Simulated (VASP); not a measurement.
## How precision settings and SCF solver change a VASP run on PbSe (Clausthalite)

Aim: find what the precision settings and SCF solver change for PbSe (Clausthalite), and what they cost. The series runs use r2SCAN. The precision settings tried: PREC = Low; PREC = Medium; PREC = Normal; PREC = Single; PREC = Accurate; LREAL = Auto; ADDGRID = .TRUE.; LASPH = .TRUE.. The SCF solver tried: ALGO = Normal; ALGO = Fast; ALGO = VeryFast; ALGO = All; ALGO = Damped; AMIX = 0.1, BMIX = 0.01; AMIX = 0.8; IMIX = 1, AMIX = 0.2. The start is a cell from a database of measured crystal structures.

Main program and level: VASP 6.6.1; r2SCAN; plane waves and PAW (Pb_d, Se).

## (1) Starting point

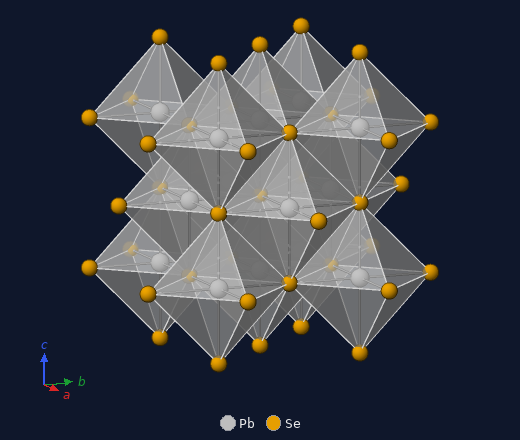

The cell as given, slightly off an axis (lead light grey, selenium orange). This picture shows the conventional cell, with its axes. Some periodic images of atoms are drawn too.

## (2) Precision settings: PREC = Low

PREC sets the FFT grids, and LREAL, ADDGRID and LASPH trade speed for accuracy. r2SCAN adds the kinetic-energy density, costs more than a GGA and is run with LASPH.

File INCAR:

```
SYSTEM = PbSe
PREC = Low
ENCUT = 400
EDIFF = 1E-06
NELM = 100
ISMEAR = -1
SIGMA = 0.05
LREAL = .FALSE.
ALGO = Normal
METAGGA = R2SCAN
LASPH = .TRUE.
NBANDS = 16
LORBIT = 11
LWAVE = .FALSE.
LCHARG = .FALSE.
KPAR = 2
ISIF = 2
```

File POSCAR:

```
PbSe
1.0
    0.0000000000      3.0606500000      3.0606500000
    3.0606500000      0.0000000000      3.0606500000
    3.0606500000      3.0606500000      0.0000000000
Pb Se
1 1
Direct
    0.0000000000      0.0000000000      0.0000000000
    0.5000000000      0.5000000000      0.5000000000
```

File KPOINTS:

```
Automatic mesh
0
Gamma
6 6 6
0 0 0
```

PAW data sets: Pb_d and Se (PBE family, release 64).

Started as:

```console
> mpirun -np 2 vasp_std
```

Log:

```text
[banner, memory and clock lines left out]
running    2 mpi-ranks, on    1 nodes
 distrk:  each k-point on    1 cores,    2 groups
 distr:  one band on    1 cores,    1 groups

 POSCAR found type information on POSCAR PbSe
 POSCAR found :  2 types and       2 ions
|                                                                             |
|               ----> ADVICE to this user running VASP <----                  |
|                                                                             |
|     You enforced a specific xc type in the INCAR file but a different       |
|     [... a line on the potential file left out ...]
|     I HOPE YOU KNOW WHAT YOU ARE DOING!                                     |
|                                                                             |

 LDA part: xc-table for (None), standard interpolation
 POSCAR, INCAR and KPOINTS ok, starting setup
 FFT: planning ... GRIDC
 FFT: planning ... GRID_SOFT
 FFT: planning ... GRID
 WAVECAR not read
 entering main loop
       N       E                     dE             d eps       ncg     rms          rms(c)
DAV:   1     0.806359566785E+02    0.80636E+02   -0.83131E+03   512   0.108E+03
DAV:   2    -0.662927245733E+02   -0.14693E+03   -0.14221E+03   544   0.301E+02
DAV:   3    -0.764754283328E+02   -0.10183E+02   -0.10156E+02   696   0.845E+01
DAV:   4    -0.766578894259E+02   -0.18246E+00   -0.18244E+00   616   0.140E+01
DAV:   5    -0.766644710277E+02   -0.65816E-02   -0.65814E-02   720   0.235E+00    0.301E+00
DAV:   6    -0.719341138886E+02    0.47304E+01   -0.19372E+00   608   0.248E+01    0.221E+00
DAV:   7    -0.719173992264E+02    0.16715E-01   -0.22943E-01   608   0.411E+00    0.114E+00
DAV:   8    -0.719281567440E+02   -0.10758E-01   -0.15498E-02   688   0.152E+00    0.541E-01
DAV:   9    -0.719321719021E+02   -0.40152E-02   -0.71249E-03   568   0.102E+00    0.174E-01
DAV:  10    -0.719320163708E+02    0.15553E-03   -0.33371E-04   680   0.278E-01    0.746E-02
DAV:  11    -0.719320915295E+02   -0.75159E-04   -0.39124E-04   656   0.269E-01    0.417E-02
DAV:  12    -0.719320669878E+02    0.24542E-04   -0.71309E-05   680   0.133E-01    0.629E-03
DAV:  13    -0.719320671030E+02   -0.11519E-06   -0.69721E-06   680   0.341E-02
   1 F= -.71932067E+02 E0= -.71932029E+02  d E =-.761268E-04
```

It took 17 s on 2 MPI ranks of AMD EPYC 7R43, shared host; peak memory 0.17 GiB; 33 s of CPU time.

The logs omit lines about the potential files and the build; timing stands in the text.

Parts of OUTCAR (step 2):

```text
ion  position               nearest neighbor table
   1  0.000  0.000  0.000-   2 3.06   2 3.06   2 3.06   2 3.06   2 3.06   2 3.06
   2  0.500  0.500  0.500-   1 3.06   1 3.06   1 3.06   1 3.06   1 3.06   1 3.06

  LATTYP: Found a face centered cubic cell.
 ALAT       =     6.1213000000

 Subroutine GETGRP returns: Found 48 space group operations
 (whereof 48 operations were pure point group operations)

The static configuration has the point symmetry O_h .

 Found     16 irreducible k-points:

   k-points           NKPTS =     16   k-points in BZ     NKDIM =     16   number of bands    NBANDS=     16

   dimension x,y,z NGX =    24 NGY =   24 NGZ =   24
   dimension x,y,z NGXF=    24 NGYF=   24 NGZF=   24

   ENCUT  =  400.0 eV  29.40 Ry    5.42 a.u.   7.06  7.06  7.06*2*pi/ulx,y,z

   NELECT =      20.0000    total number of electrons

 k-points in reciprocal lattice and weights: Automatic mesh
   0.00000000  0.00000000  0.00000000       0.005
   0.16666667  0.00000000  0.00000000       0.037
   0.33333333  0.00000000  0.00000000       0.037
   0.50000000  0.00000000  0.00000000       0.019
   0.16666667  0.16666667  0.00000000       0.028
   0.33333333  0.16666667  0.00000000       0.111
   0.50000000  0.16666667  0.00000000       0.111
  -0.33333333  0.16666667  0.00000000       0.111
  -0.16666667  0.16666667  0.00000000       0.056
[...]
-0.33333333  0.33333333  0.16666667       0.111
  -0.33333333  0.50000000  0.16666667       0.056

 average (electrostatic) potential at core
       1 -98.5072       2 -57.2675

 E-fermi :   5.2113

 k-point     1 :       0.0000    0.0000    0.0000
  band No.  band energies     occupation
    ...
      6      -9.2344      2.00000
      7      -1.4351      2.00000
      8       2.8867      2.00000
      9       2.8868      2.00000
     10       2.8868      2.00000
     11       9.9574      0.00000
     12       9.9574      0.00000
     13       9.9583      0.00000
     14      11.8755      0.00000
     15      11.8756      0.00000
    ...

 k-point     2 :       0.1667    0.0000    0.0000
  band No.  band energies     occupation
    ...
      6      -9.0197      2.00000
      7      -2.1702      2.00000
      8       2.9641      2.00000
      9       2.9642      2.00000
     10       3.4159      2.00000
     11       8.3530      0.00000
     12       8.8631      0.00000
     13       8.8639      0.00000
     14      11.6615      0.00000
     15      12.4722      0.00000
    ...

 k-point     3 :       0.3333    0.0000    0.0000
  band No.  band energies     occupation
    ...
      6      -8.4882      2.00000
      7      -3.4783      2.00000
      8       3.1679      2.00000
      9       3.1680      2.00000
     10       4.2734      2.00000
     11       6.5123      0.00000
     12       7.4317      0.00000
     13       7.4326      0.00000
     14      12.4611      0.00000
     15      13.9749      0.00000
    ...

  Total        0.5136873      0.5136873      0.5136873      0.0000000      0.0000000      0.0000000
  in kB       14.3528579     14.3528579     14.3528579      0.0000000      0.0000000      0.0000000
  external PRESSURE =      14.3528579 kB  Pullay stress =       0.0000000 kB

  energy-cutoff  :      400.00
  volume of cell :       57.34
      direct lattice vectors                 reciprocal lattice vectors
     0.000000000  3.060650000  3.060650000    -0.163363991  0.163363991  0.163363991
     3.060650000  0.000000000  3.060650000     0.163363991 -0.163363991  0.163363991
     3.060650000  3.060650000  0.000000000     0.163363991  0.163363991 -0.163363991

 POSITION                                       TOTAL-FORCE (eV/Angst)
 -----------------------------------------------------------------------------------
      0.00000      0.00000      0.00000        -0.000000     -0.000000      0.000000
      3.06065      3.06065      3.06065         0.000000      0.000000     -0.000000
 -----------------------------------------------------------------------------------
    total drift:                               -0.000000     -0.000000     -0.000000

  FREE ENERGIE OF THE ION-ELECTRON SYSTEM (eV)
  ---------------------------------------------------
  free  energy   TOTEN  =       -71.9320671030 eV

  energy  without entropy=      -71.9319909762  energy(sigma->0) =      -71.93202904

 total charge
# of ion       s       p       d       tot
------------------------------------------
    1        1.476   0.516   9.835  11.827
    2        1.461   2.394   0.017   3.872
--------------------------------------------------
tot          2.937   2.910   9.852  15.700

[... 3 further parts left out ...]
```

The gap is read on the k-mesh alone, so it is an upper bound where the band edges lie off the mesh. Spin-orbit coupling is off here; with elements this heavy it splits and shifts levels by tenths of an eV or more. The PAW data sets were made with PBE, which is usual practice but a small mismatch for other functionals.

Numbers from this step:

```yaml
scf_cycles: 13
electrons: 20
bands: 16
irreducible_k_points: 16
symmetry_operations: 48
free_energy_toten: -71.9321 eV
fermi_energy: 5.211 eV
pressure: 1.435 GPa
metallic: no
valence_top_at_k: 0.5, 0, 0
conduction_bottom_at_k: 0.5, 0, 0
least_direct_gap_at_k: 0.5, 0, 0
gap_on_the_k_mesh: 0.5799 eV
least_direct_gap_on_the_k_mesh: 0.5799 eV
```

The series starts at -35.9660 eV an atom and 1.44 GPa, after 13 cycles in 17 s.

## (3) Precision settings: PREC = Medium

INCAR: that of step 2 with these lines changed.

```diff
@@ -1,3 +1,3 @@
 SYSTEM = PbSe
-PREC = Low
+PREC = Medium
 ENCUT = 400
```

POSCAR is that of step 2.

KPOINTS is that of step 2.

Started as:

```console
> mpirun -np 2 vasp_std
```

Log:

```text
[banner, memory and clock lines left out]
running    2 mpi-ranks, on    1 nodes
[...]
[... a notice as in an earlier step ...]

 LDA part: xc-table for (None), standard interpolation
 POSCAR, INCAR and KPOINTS ok, starting setup
[...]
entering main loop
       N       E                     dE             d eps       ncg     rms          rms(c)
DAV:   1     0.806333773539E+02    0.80633E+02   -0.83130E+03   512   0.108E+03
DAV:   2    -0.662936142756E+02   -0.14693E+03   -0.14221E+03   544   0.301E+02
DAV:   3    -0.764759655905E+02   -0.10182E+02   -0.10155E+02   696   0.845E+01
DAV:   4    -0.766584085521E+02   -0.18244E+00   -0.18242E+00   616   0.140E+01
[...]
DAV:  11    -0.719319354529E+02   -0.74846E-04   -0.38127E-04   656   0.264E-01    0.410E-02
DAV:  12    -0.719319117096E+02    0.23743E-04   -0.68440E-05   680   0.130E-01    0.641E-03
DAV:  13    -0.719319118715E+02   -0.16188E-06   -0.70843E-06   680   0.346E-02
   1 F= -.71931912E+02 E0= -.71931874E+02  d E =-.763511E-04
```

The job ended after 17 s (2 MPI ranks; peak memory 0.18 GiB).

From OUTCAR (step 3):

```text
  Total        0.5191696      0.5191696      0.5191696      0.0000000     -0.0000000     -0.0000000
  in kB       14.5060397     14.5060397     14.5060397      0.0000000     -0.0000000     -0.0000000
  external PRESSURE =      14.5060397 kB  Pullay stress =       0.0000000 kB

 POSITION                                       TOTAL-FORCE (eV/Angst)
 -----------------------------------------------------------------------------------
      0.00000      0.00000      0.00000        -0.000000      0.000000      0.000000
      3.06065      3.06065      3.06065         0.000000     -0.000000     -0.000000
 -----------------------------------------------------------------------------------
    total drift:                               -0.000000      0.000000      0.000000

  FREE ENERGIE OF THE ION-ELECTRON SYSTEM (eV)
  ---------------------------------------------------
  free  energy   TOTEN  =       -71.9319118715 eV

  energy  without entropy=      -71.9318355204  energy(sigma->0) =      -71.93187370

[... 2 parts as in an earlier step ...]

[... 1 further part left out ...]
[key lines of the parts left out:]
E-fermi :   5.2109
```

Against the first of the series the energy moves by +0.08 meV an atom and the pressure by +0.02 GPa, after 13 cycles in 17 s.

## (4) Precision settings: PREC = Normal

INCAR: that of step 3 with these lines changed.

```diff
@@ -1,3 +1,3 @@
 SYSTEM = PbSe
-PREC = Medium
+PREC = Normal
 ENCUT = 400
```

POSCAR is that of step 3.

KPOINTS is that of step 3.

Started as:

```console
> mpirun -np 2 vasp_std
```

Log:

```text
[... set-up lines as in an earlier step ...]
 entering main loop
       N       E                     dE             d eps       ncg     rms          rms(c)
DAV:   1     0.806325994643E+02    0.80633E+02   -0.83130E+03   512   0.108E+03
DAV:   2    -0.662937006262E+02   -0.14693E+03   -0.14221E+03   544   0.301E+02
DAV:   3    -0.764758936309E+02   -0.10182E+02   -0.10155E+02   696   0.845E+01
DAV:   4    -0.766583313627E+02   -0.18244E+00   -0.18241E+00   616   0.140E+01
[...]
DAV:  11    -0.719320364900E+02   -0.73889E-04   -0.37927E-04   656   0.263E-01    0.411E-02
DAV:  12    -0.719320127214E+02    0.23769E-04   -0.68714E-05   680   0.131E-01    0.639E-03
DAV:  13    -0.719320128444E+02   -0.12306E-06   -0.70100E-06   680   0.344E-02
   1 F= -.71932013E+02 E0= -.71931975E+02  d E =-.764018E-04
```

Run time: 18 s. Hardware: 2 MPI ranks; peak memory 0.22 GiB.

OUTCAR, selected parts (step 4):

```text
  Total        0.5167401      0.5167401      0.5167401     -0.0000000     -0.0000000     -0.0000000
  in kB       14.4381570     14.4381570     14.4381570     -0.0000000     -0.0000000     -0.0000000
  external PRESSURE =      14.4381570 kB  Pullay stress =       0.0000000 kB

 POSITION                                       TOTAL-FORCE (eV/Angst)
 -----------------------------------------------------------------------------------
      0.00000      0.00000      0.00000        -0.000000     -0.000000      0.000000
      3.06065      3.06065      3.06065         0.000000      0.000000     -0.000000
 -----------------------------------------------------------------------------------
    total drift:                                0.000000     -0.000000     -0.000000

  FREE ENERGIE OF THE ION-ELECTRON SYSTEM (eV)
  ---------------------------------------------------
  free  energy   TOTEN  =       -71.9320128444 eV

  energy  without entropy=      -71.9319364426  energy(sigma->0) =      -71.93197464

[... 2 parts as in an earlier step ...]

[... 1 further part left out ...]
[key lines of the parts left out:]
E-fermi :   5.2108
```

Against the first of the series the energy moves by +0.03 meV an atom and the pressure by +0.01 GPa, after 13 cycles in 18 s.

## (5) Precision settings: PREC = Single

INCAR: that of step 4 with these lines changed.

```diff
@@ -1,3 +1,3 @@
 SYSTEM = PbSe
-PREC = Normal
+PREC = Single
 ENCUT = 400
```

POSCAR is that of step 4.

KPOINTS is that of step 4.

Started as:

```console
> mpirun -np 2 vasp_std
```

Log:

```text
[... set-up lines as in an earlier step ...]
 entering main loop
       N       E                     dE             d eps       ncg     rms          rms(c)
DAV:   1     0.806328499456E+02    0.80633E+02   -0.83130E+03   512   0.108E+03
DAV:   2    -0.662938223893E+02   -0.14693E+03   -0.14221E+03   544   0.301E+02
DAV:   3    -0.764760999293E+02   -0.10182E+02   -0.10155E+02   696   0.845E+01
DAV:   4    -0.766585414877E+02   -0.18244E+00   -0.18242E+00   616   0.140E+01
[...]
DAV:  11    -0.719325154640E+02   -0.74052E-04   -0.38406E-04   656   0.266E-01    0.413E-02
DAV:  12    -0.719324916651E+02    0.23799E-04   -0.69338E-05   680   0.132E-01    0.635E-03
DAV:  13    -0.719324918498E+02   -0.18476E-06   -0.70604E-06   680   0.345E-02
   1 F= -.71932492E+02 E0= -.71932454E+02  d E =-.763532E-04
```

The job ended after 24 s (2 MPI ranks; peak memory 0.17 GiB; 46 s of CPU time).

OUTCAR, selected parts (step 5):

```text
  Total        0.5155506      0.5155506      0.5155506      0.0000000      0.0000000     -0.0000000
  in kB       14.4049220     14.4049220     14.4049220      0.0000000      0.0000000     -0.0000000
  external PRESSURE =      14.4049220 kB  Pullay stress =       0.0000000 kB

 POSITION                                       TOTAL-FORCE (eV/Angst)
 -----------------------------------------------------------------------------------
      0.00000      0.00000      0.00000         0.000000      0.000000      0.000000
      3.06065      3.06065      3.06065        -0.000000     -0.000000     -0.000000
 -----------------------------------------------------------------------------------
    total drift:                               -0.000000      0.000000      0.000000

  FREE ENERGIE OF THE ION-ELECTRON SYSTEM (eV)
  ---------------------------------------------------
  free  energy   TOTEN  =       -71.9324918498 eV

  energy  without entropy=      -71.9324154966  energy(sigma->0) =      -71.93245367

[... 2 parts as in an earlier step ...]

[... 1 further part left out ...]
[key lines of the parts left out:]
E-fermi :   5.2110
```

Against the first of the series the energy moves by -0.21 meV an atom and the pressure by +0.01 GPa, after 13 cycles in 24 s.

## (6) Precision settings: PREC = Accurate

INCAR: that of step 5 with these lines changed.

```diff
@@ -1,3 +1,3 @@
 SYSTEM = PbSe
-PREC = Single
+PREC = Accurate
 ENCUT = 400
```

POSCAR is that of step 5.

KPOINTS is that of step 5.

Started as:

```console
> mpirun -np 2 vasp_std
```

Log:

```text
[... set-up lines as in an earlier step ...]
 entering main loop
       N       E                     dE             d eps       ncg     rms          rms(c)
DAV:   1     0.806325669203E+02    0.80633E+02   -0.83130E+03   512   0.108E+03
DAV:   2    -0.662937282517E+02   -0.14693E+03   -0.14221E+03   544   0.301E+02
DAV:   3    -0.764759172546E+02   -0.10182E+02   -0.10155E+02   696   0.845E+01
DAV:   4    -0.766583543167E+02   -0.18244E+00   -0.18241E+00   616   0.140E+01
[...]
DAV:  11    -0.719320983406E+02   -0.74094E-04   -0.37881E-04   656   0.263E-01    0.410E-02
DAV:  12    -0.719320745587E+02    0.23782E-04   -0.68645E-05   680   0.130E-01    0.641E-03
DAV:  13    -0.719320746764E+02   -0.11765E-06   -0.70188E-06   680   0.345E-02
   1 F= -.71932075E+02 E0= -.71932036E+02  d E =-.763949E-04
```

The job ended after 27 s (2 MPI ranks; peak memory 0.26 GiB).

OUTCAR, selected parts (step 6):

```text
  Total        0.5163934      0.5163934      0.5163934      0.0000000     -0.0000000      0.0000000
  in kB       14.4284707     14.4284707     14.4284707      0.0000000     -0.0000000      0.0000000
  external PRESSURE =      14.4284707 kB  Pullay stress =       0.0000000 kB

 POSITION                                       TOTAL-FORCE (eV/Angst)
 -----------------------------------------------------------------------------------
      0.00000      0.00000      0.00000        -0.000000      0.000000     -0.000000
      3.06065      3.06065      3.06065         0.000000     -0.000000      0.000000
 -----------------------------------------------------------------------------------
    total drift:                               -0.000000      0.000000      0.000000

  FREE ENERGIE OF THE ION-ELECTRON SYSTEM (eV)
  ---------------------------------------------------
  free  energy   TOTEN  =       -71.9320746764 eV

  energy  without entropy=      -71.9319982815  energy(sigma->0) =      -71.93203648

[... 2 parts as in an earlier step ...]

[... 1 further part left out ...]
[key lines of the parts left out:]
E-fermi :   5.2108
```

Against the first of the series the energy stays within 0.01 meV an atom; the pressure moves by +0.01 GPa, after 13 cycles in 27 s.

(Part 1 of 3 ends here.)

[Lines on the potential files, build, host, timing and source positions are cut from VASP's logs without a mark.]

[Logs are printed without paths, hosts, clocks, repeated set-up lines and the standing remarks that a program may print on its own settings, such as how far it seeks lower states.]

[Hosts, paths, dates, database ids (printed as entryN), source tags and the programs' standing remarks are cut or masked in the printed files.]

[A measured line is paired with the nearest computed mode of its activity, which favours agreement.]

[In band tables of VASP the shares of atoms and orbitals are scaled to a sum of 1 inside the atoms' spheres.]
